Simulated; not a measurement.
# KTaO₃: electron bands

KTaO₃ (space group Pm3̄m, No. 221); a = 3.988 Å. The bands below were taken from a PBE calculation by the program (a plane-wave cutoff of 420 eV and 6 × 6 × 6 k-points). Dots are the computed points. Zero is the top of the valence band.

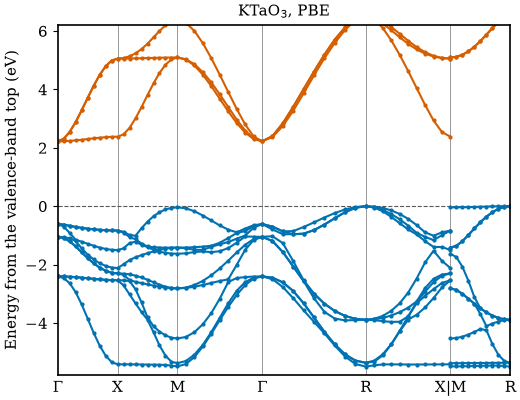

Along this path the valence-band top lies at R and the conduction-band bottom at Γ. That makes an indirect gap of 2.22 eV. Vertical transitions start at 2.83 eV, at Γ. The top valence bands (9 of them) reach down to −5.5 eV. PBE as a rule gives too small a gap, so the measured one is probably larger. The run leaves out spin–orbit coupling, which for Ta splits and shifts bands noticeably.

| point | highest filled (eV) | lowest empty (eV) | difference (eV) |
| --- | --- | --- | --- |
| Γ | −0.61 | 2.22 | 2.83 |
| X | −0.83 | 2.38 | 3.21 |
| M | −0.04 | 5.09 | 5.13 |
| R | 0.00 | 6.51 | 6.51 |

Some of these levels lie outside the frame of the plot.

Measured cost: 0.99 s on 4 threads of Intel Xeon Platinum 8488C (Sapphire Rapids), shared host (SCF and bands, PBE, KTaO3, 5 atoms, k-mesh 6×6×6, cutoff 420 eV).
